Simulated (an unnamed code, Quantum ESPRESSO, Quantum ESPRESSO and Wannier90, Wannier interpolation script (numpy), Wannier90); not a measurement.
# Berry curvature and Hall response of LiTiTe2

Wanted: a Wannier model of LiTiTe2 with spin–orbit coupling, checked against the run, and its Hall response.

Main program and level: Quantum ESPRESSO and Wannier90; PBE, plane waves, spinors with spin–orbit coupling; Wannier interpolation.

## (1) The starting structure

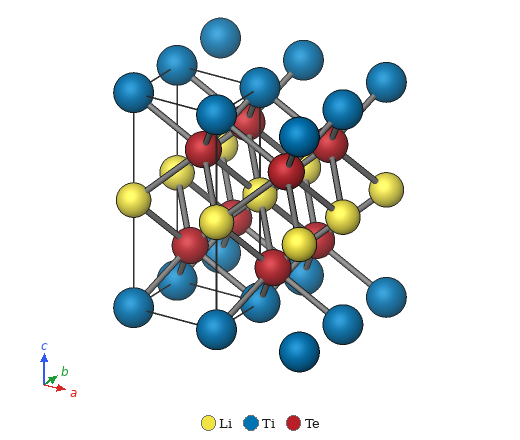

The cell as given, slightly off an axis (lithium yellow, titanium blue, tellurium red). 2×2×1 cells are drawn. Bonds to atoms that aren't drawn are left out. Some periodic images of atoms are drawn too.

The cell is taken from the Materials Project. The cell comes from a database of computed structures and need not be a phase that has been made.

## (2) The state with spin–orbit coupling

Without spin–orbit coupling the anomalous Hall conductivity of a collinear magnet vanishes, so the run uses two-component states. It also sets the energy scale for the windows of the Wannier step. With the coupling on, the direction of the moments lowers the symmetry and decides which components may be finite.

Starting order: parallel moments, majority spin along (0.00, 0.00, 1.00).

scf.in

```
&control
  calculation = 'scf', prefix = 'w', outdir = './tmp', pseudo_dir = './pseudo'
/
&system
  ibrav = 0, nat = 4, ntyp = 3
  ecutwfc = 71
  occupations = 'smearing', smearing = 'fd', degauss = 0.003675
  nbnd = 61
  noncolin = .true., lspinorb = .true.
  starting_magnetization(2) = 0.125, angle1(2) = 0.0000, angle2(2) = 0.0000
/
&electrons
  conv_thr = 1e-09, mixing_beta = 0.4, mixing_mode = 'plain', electron_maxstep = 100
/
CELL_PARAMETERS angstrom
 4.00214553 0.00000000 0.00000000
 -2.00107277 3.46595970 0.00000000
 0.00000000 0.00000000 6.87854798
ATOMIC_SPECIES
 Li 1.0 Li.upf
 Ti 1.0 Ti.upf
 Te 1.0 Te.upf
ATOMIC_POSITIONS crystal
 Li 0.00000000 0.00000000 0.50000000
 Ti 0.00000000 0.00000000 0.00000000
 Te 0.33333333 0.66666667 0.23863635
 Te 0.66666667 0.33333333 0.76136365
K_POINTS automatic
 6 6 3 0 0 0
```

On the command line:

```console
$ OMP_NUM_THREADS=1 mpirun -n 4 pw.x -nk 4 -in scf.in > scf.out
```

What it wrote:

```text
[excerpt: banner, timings and solver notes left out]
Program PWSCF v.7.5 starts
     bravais-lattice index     =            0
     lattice parameter (alat)  =       7.5630  a.u.
     unit-cell volume          =     643.8871 (a.u.)^3
     number of atoms/cell      =            4
     number of atomic types    =            3
     number of electrons       =        47.00
     number of Kohn-Sham states=           61
     kinetic-energy cutoff     =      71.0000  Ry
     charge density cutoff     =     284.0000  Ry
     scf convergence threshold =      1.0E-09
     mixing beta               =       0.4000
     number of iterations used =            8  plain     mixing
     Exchange-correlation= PBE
                           (   1   4   3   4   0   0   0)
     Noncollinear calculation with spin-orbit
     celldm(1)=   7.562959  celldm(2)=   0.000000  celldm(3)=   0.000000
     celldm(4)=   0.000000  celldm(5)=   0.000000  celldm(6)=   0.000000
     crystal axes: (cart. coord. in units of alat)
               a(1) = (   1.000000   0.000000   0.000000 )
               a(2) = (  -0.500000   0.866025   0.000000 )
               a(3) = (   0.000000   0.000000   1.718715 )
     reciprocal axes: (cart. coord. in units 2 pi/alat)
               b(1) = (  1.000000  0.577350 -0.000000 )
               b(2) = (  0.000000  1.154701  0.000000 )
               b(3) = (  0.000000 -0.000000  0.581830 )
     PseudoPot. # 1 for Li read from file:
     ./pseudo/Li.upf
     Pseudo is Norm-conserving, Zval =  3.0
     Generated using ONCVPSP code by D. R. Hamann
     PseudoPot. # 2 for Ti read from file:
     ./pseudo/Ti.upf
     Pseudo is Norm-conserving + core correction, Zval = 12.0
     Generated using ONCVPSP code by D. R. Hamann
     PseudoPot. # 3 for Te read from file:
     ./pseudo/Te.upf
     Pseudo is Norm-conserving + core correction, Zval = 16.0
     Generated using ONCVPSP code by D. R. Hamann
     atomic species   valence    mass     pseudopotential
     Li                3.00     1.00000     Li( 1.00)
     Ti               12.00     1.00000     Ti( 1.00)
     Te               16.00     1.00000     Te( 1.00)
     12 Sym. Ops., with inversion, found
   Cartesian axes
     site n.     atom                  positions (alat units)
         1        Li     tau(   1) = (   0.0000000   0.0000000   0.8593576  )
[... cut ...]
    10.1425  10.2188  10.6830  10.8801  11.0635  11.4529  11.8189  12.0823
    14.3320  14.5621  14.7148  14.8911  15.5521
          k = 0.0000 0.3849-0.1939 (  6509 PWs)   bands (ev):
   -48.4330 -47.5815 -37.2475 -37.2462 -28.0342 -28.0333 -28.0276 -28.0266
   -28.0260 -28.0250 -28.0246 -28.0235 -26.5745 -26.5732 -26.5705 -26.5689
   -26.5677 -26.5647 -26.5629 -26.5610 -26.5576 -26.5564 -26.5553 -26.5543
   -25.0155 -24.7941 -24.5104 -23.9899 -23.6985 -23.6220  -1.8209  -1.8108
    -1.5180  -1.4908   5.0276   5.1037   5.3454   5.4573   6.4819   6.5729
     7.0063   7.0505   7.3413   7.4486   7.8472   7.9176   9.0854   9.8788
     9.9522  10.0714  10.8399  10.8827  11.5066  11.6482  11.8860  12.1193
    13.1362  13.3392  14.0528  14.2432  14.3773
          k =-0.1667 0.4811-0.1939 (  6509 PWs)   bands (ev):
   -48.4327 -47.5812 -37.2474 -37.2461 -28.0339 -28.0329 -28.0273 -28.0262
   -28.0259 -28.0249 -28.0246 -28.0234 -26.5738 -26.5725 -26.5709 -26.5686
   -26.5676 -26.5650 -26.5623 -26.5604 -26.5574 -26.5562 -26.5548 -26.5541
   -25.0191 -24.7924 -24.5145 -23.9927 -23.7027 -23.6199  -1.4746  -1.4508
    -1.3640  -1.3354   4.6952   4.8127   5.0725   5.1419   6.3026   6.3910
     6.6667   6.7445   6.9692   7.0685   7.3555   7.4517   9.4989   9.8230
    10.0228  10.2676  10.6694  10.9218  11.0126  11.4684  11.9056  12.3031
    13.0909  13.2739  14.1407  14.3576  14.6003
     the Fermi energy is     9.6299 ev
!    total energy              =    -552.59082366 Ry
     estimated scf accuracy    <          7.2E-10 Ry
     smearing contrib. (-TS)   =      -0.00105351 Ry
     internal energy E=F+TS    =    -552.58977014 Ry
     The total energy is F=E-TS. E is the sum of the following terms:
     one-electron contribution =    -269.09652757 Ry
     hartree contribution      =     148.05673363 Ry
     xc contribution           =    -119.36713458 Ry
     ewald contribution        =    -312.18284162 Ry
     total magnetization       =     0.00    -0.00     0.94 Bohr mag/cell
     absolute magnetization    =     1.19 Bohr mag/cell
     convergence has been achieved in  39 iterations
     XML data file, charge density, pseudopotentials, collected wavefunctions
     Called by init_run:
     Called by electrons:
     Called by c_bands:
     Called by *egterg:
     Called by h_psi:
                                        0.00s GPU  (    1253 calls)
     General routines
     Parallel routines
=------------------------------------------------------------------------------=
   JOB DONE.
=------------------------------------------------------------------------------=
=------------------------------------------------------------------------------=
   JOB DONE.
=------------------------------------------------------------------------------=
```

Elapsed: 6.3 min, on 4 MPI ranks of Arm Neoverse V2, shared host.

Read from the output:

- Fermi energy: 9.630 eV
- magnetization: 0, 0, 0.94 μB
- absolute magnetization: 1.19 μB

Spin moment in the sphere by atom:

```csv
atom,x (μB),y (μB),z (μB),size
Li1,0.000,0.000,0.001,0.001
Ti2,0.000,0.000,0.830,0.830
Te3,0.000,0.000,-0.040,0.040
Te4,0.000,0.000,-0.040,0.040
```

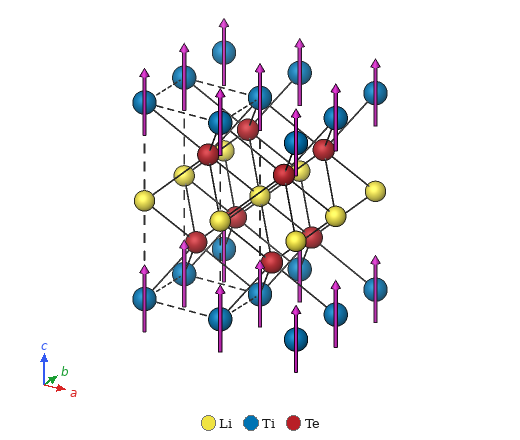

Spin moment in the sphere as arrows, the longest 0.830 μB. Bonds to atoms that aren't drawn are left out. 2×2×1 cells are drawn. Some periodic images of atoms are drawn too.

The run ends ferromagnetic, in the typed pattern.

## (3) Reference path

A path that lies mostly off the mesh serves as the test of the interpolation.

bands.in

```
&control
  calculation = 'bands', prefix = 'w', outdir = './tmp', pseudo_dir = './pseudo', verbosity = 'low'
/
&system
  ibrav = 0, nat = 4, ntyp = 3
  ecutwfc = 71
  occupations = 'smearing', smearing = 'fd', degauss = 0.003675
  nbnd = 61
  noncolin = .true., lspinorb = .true.
  starting_magnetization(2) = 0.125, angle1(2) = 0.0000, angle2(2) = 0.0000
/
&electrons
  conv_thr = 1e-09, mixing_beta = 0.4, mixing_mode = 'plain', electron_maxstep = 100, diago_full_acc = .true.
/
CELL_PARAMETERS angstrom
 4.00214553 0.00000000 0.00000000
 -2.00107277 3.46595970 0.00000000
 0.00000000 0.00000000 6.87854798
ATOMIC_SPECIES
 Li 1.0 Li.upf
 Ti 1.0 Ti.upf
 Te 1.0 Te.upf
ATOMIC_POSITIONS crystal
 Li 0.00000000 0.00000000 0.50000000
 Ti 0.00000000 0.00000000 0.00000000
 Te 0.33333333 0.66666667 0.23863635
 Te 0.66666667 0.33333333 0.76136365
K_POINTS crystal_b
6
 0.00000000 0.00000000 0.00000000 10
 0.50000000 0.00000000 0.00000000 10
 0.33333333 0.33333333 0.00000000 10
 0.00000000 0.00000000 0.00000000 10
 0.00000000 0.00000000 0.50000000 10
 0.50000000 0.00000000 0.50000000 10
```

On the command line:

```console
$ OMP_NUM_THREADS=1 mpirun -n 4 pw.x -nk 4 -in bands.in > bands.out
```

What it wrote:

```text
[excerpt: banner, timings and solver notes left out]
[banner, memory and clock lines left out]
     bravais-lattice index     =            0
     lattice parameter (alat)  =       7.5630  a.u.
     unit-cell volume          =     643.8871 (a.u.)^3
     number of atoms/cell      =            4
     number of atomic types    =            3
     number of electrons       =        47.00
     number of Kohn-Sham states=           61
     kinetic-energy cutoff     =      71.0000  Ry
     charge density cutoff     =     284.0000  Ry
     Exchange-correlation= PBE
[...]
-28.0257 -28.0253 -28.0243 -28.0234 -26.5744 -26.5724 -26.5714 -26.5688
   -26.5673 -26.5637 -26.5634 -26.5598 -26.5574 -26.5559 -26.5549 -26.5539
   -25.0193 -24.7925 -24.5145 -23.9930 -23.7026 -23.6200  -1.4586  -1.4324
    -1.3580  -1.3304   4.1959   4.3265   4.8444   4.8953   6.5285   6.6277
     7.0525   7.1789   7.5048   7.5228   8.0704   8.0834   8.7742   9.5380
     9.9036  10.1057  10.7736  11.0361  11.2319  11.6773  11.8817  12.2746
    12.6134  12.8350  12.8867  12.9240  13.7258
     XML data file, pseudopotentials, collected wavefunctions
                                        0.00s GPU  (     732 calls)
                                        0.00s GPU  (     732 calls)
```

Elapsed: 3.2 min, on 4 MPI ranks.

## (4) Non-self-consistent run

This interface needs every point of a uniform mesh, without symmetry, and many empty states for the outer window.

nscf.in

```
&control
  calculation = 'nscf', prefix = 'w', outdir = './tmp', pseudo_dir = './pseudo', verbosity = 'low'
/
&system
  ibrav = 0, nat = 4, ntyp = 3
  ecutwfc = 71
  occupations = 'smearing', smearing = 'fd', degauss = 0.003675
  nbnd = 74
  noncolin = .true., lspinorb = .true.
  starting_magnetization(2) = 0.125, angle1(2) = 0.0000, angle2(2) = 0.0000
  nosym = .true., noinv = .true.
/
&electrons
  conv_thr = 1e-09, mixing_beta = 0.4, mixing_mode = 'plain', electron_maxstep = 100, diago_full_acc = .true.
/
CELL_PARAMETERS angstrom
 4.00214553 0.00000000 0.00000000
 -2.00107277 3.46595970 0.00000000
 0.00000000 0.00000000 6.87854798
ATOMIC_SPECIES
 Li 1.0 Li.upf
 Ti 1.0 Ti.upf
 Te 1.0 Te.upf
ATOMIC_POSITIONS crystal
 Li 0.00000000 0.00000000 0.50000000
 Ti 0.00000000 0.00000000 0.00000000
 Te 0.33333333 0.66666667 0.23863635
 Te 0.66666667 0.33333333 0.76136365
K_POINTS crystal
48
 0.0000000000 0.0000000000 0.0000000000 0.02083333
 0.0000000000 0.0000000000 0.3333333333 0.02083333
 0.0000000000 0.0000000000 0.6666666667 0.02083333
 ... (the rest of the uniform mesh)
```

On the command line:

```console
$ OMP_NUM_THREADS=1 mpirun -n 4 pw.x -nk 4 -in nscf.in > nscf.out
```

What it wrote:

```text
[excerpt: banner, timings and solver notes left out]
[banner, memory and clock lines left out]
     bravais-lattice index     =            0
     lattice parameter (alat)  =       7.5630  a.u.
     unit-cell volume          =     643.8871 (a.u.)^3
     number of atoms/cell      =            4
     number of atomic types    =            3
     number of electrons       =        47.00
     number of Kohn-Sham states=           74
     kinetic-energy cutoff     =      71.0000  Ry
     charge density cutoff     =     284.0000  Ry
[...]
6.5494   6.6266   6.8751   6.9766   7.4474   7.5418   9.5560   9.8347
    10.0101  10.3949  10.6073  10.8840  10.9381  11.4329  11.7388  12.1120
    13.4630  13.6748  13.9310  14.1629  14.7955  14.9574  15.8547  15.9137
    16.3654  16.4986  16.7837  16.9762  17.1686  17.3543  18.1812  18.2987
    19.0314  19.1406
     the Fermi energy is     9.6264 ev
     (compare with:     9.6299 eV, computed in scf)
     XML data file, pseudopotentials, collected wavefunctions
                                        0.00s GPU  (     560 calls)
                                        0.00s GPU  (     560 calls)
```

The job ended after 3 min (4 MPI ranks; 12 min of CPU time).

## (5) Overlaps, projections and spin matrices

Overlaps between neighbouring points give spreads and the position operator; the spin matrices serve the spin current.

pw2wan.in

```
&inputpp
  outdir = './tmp', prefix = 'w', seedname = 'w'
  write_mmn = .true., write_amn = .true., write_spn = .true., spn_formatted = .true.
/
```

On the command line:

```console
$ OMP_NUM_THREADS=1 mpirun -n 4 pw2wannier90.x -in pw2wan.in > pw2wannier90.out
```

What it wrote:

```text
[excerpt: banner, timings and solver notes left out]
[banner, memory and clock lines left out]
     Reading nscf_save data
     ./tmp/w.save/
     IMPORTANT: XC functional enforced from input :
     Exchange-correlation= PBE
                           (   1   4   3   4   0   0   0)
     Any further DFT definition will be discarded
     Please, verify this is what you really want
     Reading collected, re-writing distributed wavefunctions
      Spin CASE ( non-collinear )
  Wannier mode is: standalone
  -----------------
  *** Reading nnkp
  -----------------
[...]
0.000000    0.000000    0.000000  2  1  1    1.000000
[... cut ...]
  *** Compute  A projections
  Number of local k points =       48
  AMN calculated
  ---------------
  *** Compute  M
  ---------------
  Number of local k points =       48
  MMN calculated
  ------------------
  *** Compute  Spin
  ------------------
  Number of local k points =       48
  SPIN calculated
  *** Orbital terms are not computed
  *** SHC terms are not computed
  ----------------
  *** Write bands
  ----------------
  *** Plot info is not printed
  *** Parity info is not printed
  ------------
  *** Stop pp
  ------------
     Internal routines:
     Internal routines:
```

Run time: 30 s. Hardware: 4 MPI ranks.

## (6) Another try

This run tests a mistake that is easy to make.

w.win

```
num_wann = 28
num_bands = 44
exclude_bands = 1-30
dis_win_max = 17.98
dis_froz_max = 15.53
dis_num_iter = 100
dis_conv_tol = 1e-7
dis_mix_ratio = 0.8
num_iter = 0
conv_tol = 1e-6
conv_window = 4
num_print_cycles = 50
guiding_centres = true
spinors = true
spn_formatted = true
write_u_matrices = true
begin projections
f=0.000000,0.000000,0.000000:s;d
f=0.333333,0.666667,0.238636:s;p
f=0.666667,0.333333,0.761364:s;p
end projections
begin unit_cell_cart
ang
 4.00214553 0.00000000 0.00000000
 -2.00107277 3.46595970 0.00000000
 0.00000000 0.00000000 6.87854798
end unit_cell_cart
begin atoms_frac
Li 0.00000000 0.00000000 0.50000000
Ti 0.00000000 0.00000000 0.00000000
Te 0.33333333 0.66666667 0.23863635
Te 0.66666667 0.33333333 0.76136365
end atoms_frac
mp_grid = 4 4 3
begin kpoints
 0.0000000000 0.0000000000 0.0000000000
 0.0000000000 0.0000000000 0.3333333333
 0.0000000000 0.0000000000 0.6666666667
 ... (the rest of the uniform mesh)
end kpoints
```

On the command line:

```console
$ OMP_NUM_THREADS=1 wannier90.x w > wannier90_bad.out
```

What it wrote:

```text
[excerpt: banners, tables of k-points and intermediate centres left out]
                                    SYSTEM
                                    ------
                              Lattice Vectors (Ang)
                    a_1     4.002146   0.000000   0.000000
                    a_2    -2.001073   3.465960   0.000000
                    a_3     0.000000   0.000000   6.878548
                   Unit Cell Volume:      95.41423  (Ang^3)
                        Reciprocal-Space Vectors (Ang^-1)
                    b_1     1.569954   0.906413  -0.000000
                    b_2     0.000000   1.812827   0.000000
                    b_3     0.000000  -0.000000   0.913446
 *----------------------------------------------------------------------------*
 |   Site       Fractional Coordinate          Cartesian Coordinate (Ang)     |
 +----------------------------------------------------------------------------+
 | li   1   0.00000   0.00000   0.50000   |    0.00000   0.00000   3.43927    |
 | ti   1   0.00000   0.00000   0.00000   |    0.00000   0.00000   0.00000    |
 | te   1   0.33333   0.66667   0.23864   |   -0.00000   2.31064   1.64147    |
 | te   2   0.66667   0.33333   0.76136   |    2.00107   1.15532   5.23708    |
 *----------------------------------------------------------------------------*
[... cut ...]
 +----------------------------------------------------------------------------+
 | The b-vectors are chosen automatically                                     |
 | The following shells are used:                       1,  2                 |
 +----------------------------------------------------------------------------+
 |                        Shell   # Nearest-Neighbours                        |
 |                        -----   --------------------                        |
 |                          1               2                                 |
 |                          2               6                                 |
 +----------------------------------------------------------------------------+
 | Completeness relation is fully satisfied [Eq. (B1), PRB 56, 12847 (1997)]  |
 +----------------------------------------------------------------------------+
 |                  b_k Vectors (Ang^-1) and Weights (Ang^2)                  |
 |                  ----------------------------------------                  |
 |            No.         b_k(x)      b_k(y)      b_k(z)        w_b           |
 |            ---        --------------------------------     --------        |
 +----------------------------------------------------------------------------+
 |                           b_k Directions (Ang^-1)                          |
 |                           -----------------------                          |
 |            No.           x           y           z                         |
 |            ---        --------------------------------                     |
 +----------------------------------------------------------------------------+
 Starting a new Wannier90 calculation ...
 Reading overlaps from w.mmn
 Reading projections from w.amn
 *------------------------------- DISENTANGLE --------------------------------*
 +----------------------------------------------------------------------------+
 |                              Energy  Windows                               |
 |                              ---------------                               |
 |                   Outer:   -2.79129  to   17.98000  (eV)                   |
 |                   Inner:   -2.79129  to   15.53000  (eV)                   |
 +----------------------------------------------------------------------------+
 ERROR AT K-POINT    1 THERE ARE 34 BANDS INSIDE THE INNER WINDOW AND ONLY28 TARGET BANDS
BANDS: (eV)  -2.79129   -2.78131   -1.66226   -1.63719    4.20319    4.30512    7.05968    7.21789    7.36972    7.57166
   8.44560    8.45190    9.30466    9.30659    9.37311    9.38001    9.38873    9.63253    9.66784   10.25008
  10.25423   10.27549   11.64061   11.90827   11.96166   12.19244   13.08208   13.26958   13.35944   13.54010
  15.30173   15.30891   15.35563   15.37186   16.91496   17.06955   17.20245   17.21018   17.38110   17.42598
  17.61207   17.66038
 Exiting.......
 dis_windows: More states in the frozen window than target WFs
 (rank: 0)
```

The program refused the input before any cycle.

The program's message: “dis_windows: More states in the frozen window than target WFs”

The fault put into the input: more frozen states than functions.

Every frozen state needs a function of its own, and at some k-point this window holds more states than there are functions. The top of the frozen window has to come down.

(Part 1 of 3 ends here.)

[Logs and program files are shortened in this print: banners, set-up blocks, solver, clock and traceback lines can be left out without a mark of their own.]

[Logs are printed without paths, hosts, clocks, repeated set-up lines and the standing remarks that a program may print on its own settings, such as how far it seeks lower states.]

[Hosts, paths, dates, database ids (printed as entryN), source tags and the programs' standing remarks are cut or masked in the printed files.]

[Where a cell is said to come from a database of computed structures, the database is the Materials Project.]

[Lattice constants of own cells that a recipe calls measured were typed without a cited source.]
